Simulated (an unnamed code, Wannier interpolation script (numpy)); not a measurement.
**ZnAg: cost and accuracy of the Hall conductivities**

Aim: repeat the whole chain for ZnAg with tighter settings, and see what each step buys.

Method: PBE, plane waves, spinors with spin–orbit coupling; Wannier interpolation on the unnamed code's states.

## Step 1: The starting structure

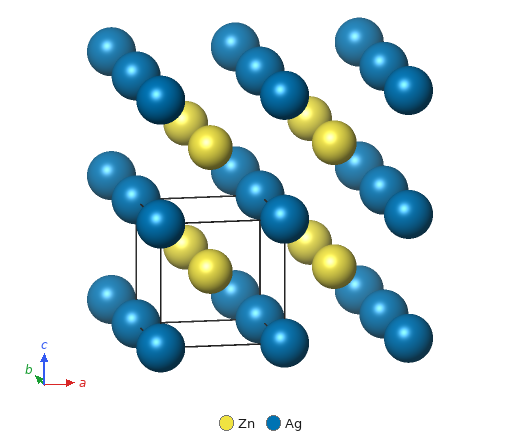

The starting structure, seen slightly off an axis (zinc yellow, silver blue). 2×2×2 cells are drawn. Some periodic images of atoms are drawn too.

The cell is taken from the Crystallography Open Database. 

## Step 2: The state with spin–orbit coupling, the unnamed code

A spin Hall current needs spin–orbit coupling here, so the states are spinors from the start. The run fixes the density and the energy scale for the windows of the Wannier step. A path through the zone is solved too, as a test for the model.

input.yaml

```yaml
crystal:
  lattice:
    - [3.156, 0.0, 0.0]
    - [0.0, 3.156, 0.0]
    - [0.0, 0.0, 3.156]
  atoms:
    - { symbol: Zn, position: [0.5, 0.5, 0.5] }
    - { symbol: Ag, position: [0.0, 0.0, 0.0] }
kpoints:
  mp_grid: { grid: [5, 5, 5] }
  band_path:
    path:
      - [0.0, 0.0, 0.0]
      - [0.0, 0.5, 0.0]
      - [0.5, 0.5, 0.0]
      - [0.0, 0.0, 0.0]
      - [0.5, 0.5, 0.5]
      - [0.0, 0.5, 0.0]
    npoints: 15
scf:
  occupations: { method: fermi_dirac, width: 0.05 }
  n_extra_bands: 15
  max_iter: 120
hamiltonian:
  xc: pbe
magnetization:
  noncollinear: true
  spin_orbit: true
output:
  write_bands: true
  eigenvalues: true
checkpoint:
  write: ck
```

Started as:

```
$ dft run input.yaml --threads 4 --pin off --max-ram 9216MiB --backend cpu --events-out ev --progress --plain --runs-dir out
```

Numbers of over 12 decimals in the logs are rounded to 6 here.

The program printed:

```text
scf.n_extra_bands = 15 over 31 filled bands (N_el = 31.0): the run solves 46 bands
Engine: dft, x86_64-unknown-linux-gnu
Pseudopotentials: kind: paw_fr
Pseudopotential: Zn, paw_fr, valence charge 12, recommended cutoff 420 eV (normal), Zn.paw#standard-fr
Pseudopotential: Ag, paw_fr, valence charge 19, recommended cutoff 420 eV (normal), Ag.paw#standard-fr
Functional definition: PBE
[...]
k-point 0: bands = [... 27 lower, 10.6705, 10.9816, 10.9816, 20.0883, 20.0883, 20.5206, 20.5206, 20.5206, ... 11 higher]
  k-point 1: bands = [... 27 lower, 10.4959, 10.8133, 10.8133, 16.9504, 16.9504, 21.2962, 21.2962, 21.5873, ... 11 higher]
  k-point 2: bands = [... 27 lower, 10.1168, 10.6875, 10.6875, 13.1785, 13.1785, 23.9998, 23.9998, 24.2906, ... 11 higher]
  k-point 9: bands = [... 27 lower, 10.9667, 15.0501, 15.0501, 17.4992, 17.4992, 18.1024, 18.1024, 18.2127, ... 11 higher]
[key lines of the parts left out:]
SCF converged after 8 iterations
Magnetization: |M| = 0.0000 μB,  M = (+0.0000, +0.0000, +0.0000) μB
Free energy (F): -10912.114131 eV
Fermi energy:    15.062324 eV
```

Elapsed: 2.3 s, on 4 threads of AMD EPYC 9R45 (Zen 5), shared host; peak memory 0.52 GiB; 6 s of CPU time.

Numbers from this step:

| Quantity | Value |
| --- | --- |
| Fermi energy | 15.06 eV |

The run, held to time reversal, converged; its Fermi energy lies at 15.06 eV on this program's zero.

## Step 3: Wannier functions

The dense sums are done on a tight-binding model made from this coarse mesh. The frozen window covers the Fermi energy, where the model has to be best; the outer window reaches high to give the trial orbitals states to project on.

Trial orbitals: Zn 4s, Zn 4p, Zn 3d, Ag 5s, Ag 5p and Ag 4d (36 spinor functions). The windows are counted from the Fermi energy of the run before: outer to 39.6 eV above it, frozen to 2.0 eV.

input.yaml, the sections that differ from step 2:

```yaml
kpoints:
  mp_grid: { grid: [5, 5, 5] }
checkpoint:
  read: ck
output:
  wannier:
    kmesh: [4, 4, 4]
    projections:
      - { species: Zn, l: s, shell: 4 }
      - { species: Zn, l: p, shell: 4 }
      - { species: Zn, l: d, shell: 3 }
      - { species: Ag, l: s, shell: 5 }
      - { species: Ag, l: p, shell: 5 }
      - { species: Ag, l: d, shell: 4 }
    seedname: w
    disentanglement: { window: [5.44, 54.71], frozen_window: [5.44, 17.06] }
# crystal, scf, hamiltonian, magnetization: as in step 2
```

The program printed:

```text
Zn: the file doesn't list 4p, so it is added from the neutral free atom; the dataset's partial waves leave at most 2.0e-4 of an orbital's norm unspanned inside its sphere
Ag: the file doesn't list 5p, so it is added from the neutral free atom; the dataset's partial waves leave at most 1.1e-2 of an orbital's norm unspanned inside its sphere
[...]
Crystal: 2 atoms, lattice volume = 31.435 Å³
[...]
k-point 0: bands = [... 27 lower, 10.6706, 10.9816, 10.9816, 20.0883, 20.0883, 20.5206, 20.5206, 20.5206, ... 11 higher]
  k-point 1: bands = [... 27 lower, 10.4959, 10.8133, 10.8133, 16.9504, 16.9504, 21.2962, 21.2962, 21.5873, ... 11 higher]
  k-point 2: bands = [... 27 lower, 10.1168, 10.6875, 10.6875, 13.1785, 13.1785, 23.9998, 23.9998, 24.2906, ... 11 higher]
  k-point 9: bands = [... 27 lower, 10.9668, 15.0501, 15.0501, 17.4992, 17.4992, 18.1025, 18.1025, 18.2127, ... 11 higher]
[key lines of the parts left out:]
SCF converged after 3 iterations
Magnetization: |M| = 0.0000 μB,  M = (+0.0000, +0.0000, +0.0000) μB
Free energy (F): -10912.114131 eV
Fermi energy:    15.062331 eV
```

Wall time 4 s (4 threads); peak memory 0.66 GiB; 11 s of CPU time.

The run warns that some states missed the solver's threshold; the test on the path below shows whether that reached the model.

The run wrote the overlaps, projections and energies for the next step.

## Step 4: Sums over the zone

The spin Berry curvature peaks sharply where spin–orbit coupling splits states near the Fermi energy, so the sum is repeated on finer meshes, and a temperature smooths the occupation step.

A script picks the subspace from the projections, lowers the spread by a short descent, and takes spin and orbital operators from the orthonormalised projections. Pairs of states closer than 0.02 eV are damped in the spin and orbital sums (the key broadening serves the optics alone). Meshes are rounded to multiples of the Wannier mesh, and the results are averaged over the point group, which imposes its zeros and equalities. The tops of the windows are set anew from the energies on the Wannier mesh. 

berry.in

```
seed = w
model = projections
fermi_energy = 15.06232
temperature = 100
threads = 4
electrons = 23
meshes = 24 24 24  52 52 52  80 80 80
reduce_mesh = true
outer_window = 5.44 53.44
frozen_window = 5.44 17.06
subspace_iterations = 15
spread_steps = 150
start = atomic
broadening = 0.1
bands_file = bands.tsv
path = 0 0 0  0 0.5 0  0.5 0.5 0  0 0 0  0.5 0.5 0.5  0 0.5 0
check_window = 1.5
```

Started as:

```
$ python berry.py berry.in
```

The program printed:

```text
Wannier interpolation of Berry-phase quantities

 bands 86, functions 36, k-points 64 (4 4 4), neighbours 6
 states in the outer window: 64 to 74; frozen: 22 to 26
 subspace: Omega_I = 21.1997 A^2 after 15 iterations; least singular value of the projections 1.01e-01; spread descent 28 steps; share on the trial orbitals 0.9903
 total spread 34.4000 A^2
   n      centre (A)                     spread (A^2)
   1    1.5780    1.5780    1.5780     1.3647
   2    1.5780    1.5780    1.5780     1.3647
   3    1.5780    1.5780    1.5780     1.4691
   4    1.5780    1.5780    1.5780     1.4691
   5    1.5780    1.5780    1.5780     1.4692
   6    1.5780    1.5780    1.5780     1.4692
[...]
sums are averaged over 96 operations of the point group (48 with time reversal)
 Fermi level of the model for 23 electrons at 100 K: 15.0886 eV (+26 meV from the typed one)

 bands on the path within 1.5 eV of the Fermi level: miss against the run's own, r.m.s. 94.6 meV, largest 251 meV (98 levels)
 model ready after 4 s

 anomalous Hall conductivity at the Fermi level (S/cm)
   mesh            T = 0: yz          zx          xy    |  T: yz          zx          xy       seconds   points summed
   24   24   24          0.0         0.0         0.0  |         0.0         0.0         0.0       4.8     13824
   52   52   52          0.0         0.0         0.0  |         0.0         0.0         0.0       2.2      5376
   80   80   80          0.0         0.0         0.0  |         0.0         0.0         0.0       6.3     18304
 mesh 24 24 24: spin Hall z:xy x:yz y:zx     -26.8     -26.8     -26.8; orbital    -105.6    -105.6    -105.6; Nernst   0.000   0.000   0.000
 mesh 52 52 52: spin Hall z:xy x:yz y:zx      -8.8      -8.8      -8.8; orbital    -174.1    -174.1    -174.1; Nernst   0.000   0.000   0.000
 mesh 80 80 80: spin Hall z:xy x:yz y:zx      -5.8      -5.8      -5.8; orbital    -170.6    -170.6    -170.6; Nernst   0.000   0.000   0.000
 largest part removed by the averaging on the shifted mesh 24 24 24 (noise of model and mesh): ahc 0, shc 34, ohc 121

 at the Fermi level, T = 100 K: states below 22.996, density of states 0.443 /eV a cell
[...]
plasma energies xx yy zz (eV):    9.141    9.141    9.141
[...]
spin Hall conductivity ((hbar/e) S/cm); rows current, columns field
   x         0.0        0.0        0.0
             0.0        0.0       -5.8
             0.0        5.8        0.0
   y         0.0        0.0        5.8
             0.0        0.0        0.0
            -5.8        0.0        0.0
   z         0.0       -5.8        0.0
             5.8        0.0        0.0
             0.0        0.0        0.0
 orbital (atom-centred) Hall conductivity ((hbar/e) S/cm); rows current, columns field
   x         0.0        0.0        0.0
             0.0        0.0     -170.6
             0.0      170.6        0.0
   y         0.0        0.0      170.6
             0.0        0.0        0.0
          -170.6        0.0        0.0
   z         0.0     -170.6        0.0
           170.6        0.0        0.0
             0.0        0.0        0.0
[...]
done after 17 s
```

The job ended after 17 s (4 threads; peak memory 0.34 GiB; 59 s of CPU time).

The model misses the run's bands near the Fermi energy by more than 50 meV r.m.s. or 400 meV, so its sums are not taken as properties.

This step gave:

| Property | Result |
| --- | --- |
| least singular value of the projections | 0.1006 |
| miss along the path near the Fermi energy, r.m.s. | 0.09459 eV |
| miss along the path near the Fermi energy, largest | 0.2512 eV |

## Step 5: The state with spin–orbit coupling, the unnamed code

The chain is run anew with the self-consistent mesh and the top of the frozen window raised together, so their effects aren't told apart.

input.yaml, the sections that differ from step 3:

```yaml
kpoints:
  mp_grid: { grid: [7, 7, 7] }
  band_path:
    path:
      - [0.0, 0.0, 0.0]
      - [0.0, 0.5, 0.0]
      - [0.5, 0.5, 0.0]
      - [0.0, 0.0, 0.0]
      - [0.5, 0.5, 0.5]
      - [0.0, 0.5, 0.0]
    npoints: 15
output:
  write_bands: true
  eigenvalues: true
checkpoint:
  write: ck
# crystal, scf, hamiltonian, magnetization: as in step 3
```

Started as:

```
$ dft run input.yaml --threads 4 --pin off --max-ram 9216MiB --backend cpu --events-out ev --progress --plain --runs-dir out
```

The program printed:

```text
[...]
Crystal: 2 atoms, lattice volume = 31.435 Å³
Basis set: ecut = 420 eV, 619 PW (Γ)
Bands: 46, of which v1, the nominal top of the filled ones, is band 31 counted from 1 (30 counted from 0)
Symmetry: 48 space group operations + 48 with time reversal
[...]
k-points: 20 of 343
Projection manifold: j_resolved (fully-relativistic pseudo-atomic orbitals)
[...]
k-point 0: bands = [... 27 lower, 10.6530, 10.9642, 10.9642, 20.0874, 20.0874, 20.5197, 20.5197, 20.5197, ... 11 higher]
  k-point 1: bands = [... 27 lower, 10.5696, 10.8575, 10.8575, 18.2093, 18.2093, 20.7937, 20.7937, 21.0779, ... 11 higher]
  k-point 2: bands = [... 27 lower, 10.3021, 10.7262, 10.7262, 15.1283, 15.1283, 22.2983, 22.2983, 22.5935, ... 11 higher]
  k-point 19: bands = [... 27 lower, 11.0348, 16.0112, 16.0112, 17.4541, 17.4541, 18.3411, 18.3411, 18.4746, ... 11 higher]
[key lines of the parts left out:]
SCF converged after 8 iterations
Magnetization: |M| = 0.0000 μB,  M = (+0.0000, +0.0000, +0.0000) μB
Free energy (F): -10912.113206 eV
Fermi energy:    15.181797 eV
```

Elapsed: 1.6 s, on 4 threads; peak memory 0.53 GiB.

Read from the output:

- Fermi energy: 15.18 eV

The run, held to time reversal, converged; its Fermi energy lies at 15.18 eV on this program's zero.

Against the run before, the free energy moves by 0.46 meV an atom.

## Step 6: Wannier functions

The Wannier step is made anew for this run.

Trial orbitals: Zn 4s, Zn 4p, Zn 3d, Ag 5s, Ag 5p and Ag 4d (36 spinor functions). The windows are counted from the Fermi energy of the run before: outer to 39.6 eV above it, frozen to 3.0 eV.

input.yaml, the sections that differ from step 5:

```yaml
kpoints:
  mp_grid: { grid: [7, 7, 7] }
checkpoint:
  read: ck
output:
  wannier:
    kmesh: [4, 4, 4]
    projections:
      - { species: Zn, l: s, shell: 4 }
      - { species: Zn, l: p, shell: 4 }
      - { species: Zn, l: d, shell: 3 }
      - { species: Ag, l: s, shell: 5 }
      - { species: Ag, l: p, shell: 5 }
      - { species: Ag, l: d, shell: 4 }
    seedname: w
    disentanglement: { window: [5.44, 54.83], frozen_window: [5.44, 18.18] }
# crystal, scf, hamiltonian, magnetization: as in step 5
```

The program printed:

```text
[...]
Crystal: 2 atoms, lattice volume = 31.435 Å³
Basis set: ecut = 420 eV, 619 PW (Γ)
Bands: 46, of which v1, the nominal top of the filled ones, is band 31 counted from 1 (30 counted from 0)
Symmetry: 48 space group operations + 48 with time reversal
[...]
k-points: 20 of 343
Projection manifold: j_resolved (fully-relativistic pseudo-atomic orbitals)
[...]
k-point 0: bands = [... 27 lower, 10.6530, 10.9641, 10.9641, 20.0874, 20.0874, 20.5197, 20.5197, 20.5197, ... 11 higher]
  k-point 1: bands = [... 27 lower, 10.5695, 10.8574, 10.8574, 18.2093, 18.2093, 20.7937, 20.7937, 21.0779, ... 11 higher]
  k-point 2: bands = [... 27 lower, 10.3021, 10.7261, 10.7261, 15.1283, 15.1283, 22.2983, 22.2983, 22.5935, ... 11 higher]
  k-point 19: bands = [... 27 lower, 11.0348, 16.0112, 16.0112, 17.4541, 17.4541, 18.3411, 18.3411, 18.4746, ... 11 higher]
[key lines of the parts left out:]
SCF converged after 3 iterations
Magnetization: |M| = 0.0000 μB,  M = (+0.0000, +0.0000, +0.0000) μB
Free energy (F): -10912.113206 eV
Fermi energy:    15.181785 eV
```

The job ended after 4 s (4 threads; peak memory 0.69 GiB; 11 s of CPU time).

The run warns that some states missed the solver's threshold; the test on the path below shows whether that reached the model.

The run wrote the overlaps, projections and energies for the next step.

## Step 7: Berry-phase sums

The script again builds its own model from the overlaps and sums it.

Edit berry.in of step 4 so:

```diff
@@ -2,3 +2,3 @@
 model = projections
-fermi_energy = 15.06232
+fermi_energy = 15.18180
 temperature = 100
@@ -8,4 +8,4 @@
 reduce_mesh = true
-outer_window = 5.44 53.44
-frozen_window = 5.44 17.06
+outer_window = 5.44 53.43
+frozen_window = 5.44 18.18
 subspace_iterations = 15
```

Started as:

```
$ python berry.py berry.in
```

The program printed:

```text
Wannier interpolation of Berry-phase quantities

 bands 86, functions 36, k-points 64 (4 4 4), neighbours 6
 states in the outer window: 64 to 74; frozen: 22 to 28
 subspace: Omega_I = 21.8467 A^2 after 15 iterations; least singular value of the projections 1.01e-01; spread descent 28 steps; share on the trial orbitals 0.9924
 total spread 35.4155 A^2
   n      centre (A)                     spread (A^2)
   1    1.5780    1.5780    1.5780     1.4285
   2    1.5780    1.5780    1.5780     1.4285
   3    1.5780    1.5780    1.5780     1.5286
   4    1.5780    1.5780    1.5780     1.5286
   5    1.5780    1.5780    1.5780     1.5286
   6    1.5780    1.5780    1.5780     1.5286
[...]
sums are averaged over 96 operations of the point group (48 with time reversal)
 Fermi level of the model for 23 electrons at 100 K: 14.9531 eV (-229 meV from the typed one)

 bands on the path within 1.5 eV of the Fermi level: miss against the run's own, r.m.s. 114.2 meV, largest 270 meV (102 levels)
 model ready after 4 s

 anomalous Hall conductivity at the Fermi level (S/cm)
   mesh            T = 0: yz          zx          xy    |  T: yz          zx          xy       seconds   points summed
   24   24   24          0.0         0.0         0.0  |         0.0         0.0         0.0       5.1     13824
   52   52   52          0.0         0.0         0.0  |         0.0         0.0         0.0       2.0      5376
   80   80   80          0.0         0.0         0.0  |         0.0         0.0         0.0       6.5     18304
 mesh 24 24 24: spin Hall z:xy x:yz y:zx     -25.9     -25.9     -25.9; orbital     -14.7     -14.7     -14.7; Nernst   0.000   0.000   0.000
 mesh 52 52 52: spin Hall z:xy x:yz y:zx     -11.5     -11.5     -11.5; orbital    -126.5    -126.5    -126.5; Nernst   0.000   0.000   0.000
 mesh 80 80 80: spin Hall z:xy x:yz y:zx      -5.1      -5.1      -5.1; orbital    -102.2    -102.2    -102.2; Nernst   0.000   0.000   0.000
 largest part removed by the averaging on the shifted mesh 24 24 24 (noise of model and mesh): ahc 0, shc 14, ohc 233

 at the Fermi level, T = 100 K: states below 23.000, density of states 0.557 /eV a cell
[...]
plasma energies xx yy zz (eV):    9.557    9.557    9.557
[...]
spin Hall conductivity ((hbar/e) S/cm); rows current, columns field
   x         0.0        0.0        0.0
             0.0        0.0       -5.1
             0.0        5.1        0.0
   y         0.0        0.0        5.1
             0.0        0.0        0.0
            -5.1        0.0        0.0
   z         0.0       -5.1        0.0
             5.1        0.0        0.0
             0.0        0.0        0.0
 orbital (atom-centred) Hall conductivity ((hbar/e) S/cm); rows current, columns field
   x         0.0        0.0        0.0
             0.0        0.0     -102.2
             0.0      102.2        0.0
   y         0.0        0.0      102.2
             0.0        0.0        0.0
          -102.2        0.0        0.0
   z         0.0     -102.2        0.0
           102.2        0.0        0.0
             0.0        0.0        0.0
[...]
done after 17 s
```

Elapsed: 18 s, on 4 threads; peak memory 0.34 GiB; 60 s of CPU time.

The model misses the run's bands near the Fermi energy by more than 50 meV r.m.s. or 400 meV, so its sums are not taken as properties.

This step gave:

```
least singular value of the projections            : 0.1006
miss along the path near the Fermi energy, r.m.s.  : 0.1142 eV
miss along the path near the Fermi energy, largest : 0.2705 eV
```

## Step 8: SCF on spinors, the unnamed code

The chain is run anew with the self-consistent mesh, the Wannier mesh and the top of the frozen window raised together, so their effects aren't told apart.

input.yaml, the sections that differ from step 6:

```yaml
kpoints:
  mp_grid: { grid: [8, 8, 8] }
  band_path:
    path:
      - [0.0, 0.0, 0.0]
      - [0.0, 0.5, 0.0]
      - [0.5, 0.5, 0.0]
      - [0.0, 0.0, 0.0]
      - [0.5, 0.5, 0.5]
      - [0.0, 0.5, 0.0]
    npoints: 15
output:
  write_bands: true
  eigenvalues: true
checkpoint:
  write: ck
# crystal, scf, hamiltonian, magnetization: as in step 6
```

Started as:

```
$ dft run input.yaml --threads 4 --pin off --max-ram 9216MiB --backend cpu --events-out ev --progress --plain --runs-dir out
```

The program printed:

```text
[...]
Crystal: 2 atoms, lattice volume = 31.435 Å³
Basis set: ecut = 420 eV, 619 PW (Γ)
Bands: 46, of which v1, the nominal top of the filled ones, is band 31 counted from 1 (30 counted from 0)
Symmetry: 48 space group operations + 48 with time reversal
[...]
k-points: 35 of 512
Projection manifold: j_resolved (fully-relativistic pseudo-atomic orbitals)
[...]
k-point 0: bands = [... 27 lower, 10.6637, 10.9749, 10.9749, 20.0874, 20.0874, 20.5197, 20.5197, 20.5197, ... 11 higher]
  k-point 1: bands = [... 27 lower, 10.6014, 10.8885, 10.8885, 18.5956, 18.5956, 20.6699, 20.6699, 20.9500, ... 11 higher]
  k-point 2: bands = [... 27 lower, 10.3884, 10.7627, 10.7627, 15.8662, 15.8662, 21.8476, 21.8476, 22.1417, ... 11 higher]
  k-point 34: bands = [... 27 lower, 11.1467, 16.7213, 16.7213, 18.8547, 18.8547, 19.2985, 19.2985, 19.2985, ... 11 higher]
[key lines of the parts left out:]
SCF converged after 8 iterations
Magnetization: |M| = 0.0000 μB,  M = (+0.0000, +0.0000, +0.0000) μB
Free energy (F): -10912.110139 eV
Fermi energy:    14.852096 eV
```

The job ended after 1.9 s (4 threads; peak memory 0.57 GiB).

Numbers from this step:

* Fermi energy: 14.85 eV

The run, held to time reversal, converged; its Fermi energy lies at 14.85 eV on this program's zero.

Against the run before, the free energy moves by 1.5 meV an atom.

(Continued in part 2 of 2.)

[Logs and program files are shortened in this print: banners, set-up blocks, solver, clock and traceback lines can be left out without a mark of their own.]

[Logs are printed without paths, hosts, clocks, repeated set-up lines and the standing remarks that a program may print on its own settings, such as how far it seeks lower states.]

[Hosts, paths, dates, database ids (printed as entryN), source tags and the programs' standing remarks are cut or masked in the printed files.]

[Where a cell is said to come from a database of computed structures, the database is the Materials Project.]

[Lattice constants of own cells that a recipe calls measured were typed without a cited source.]
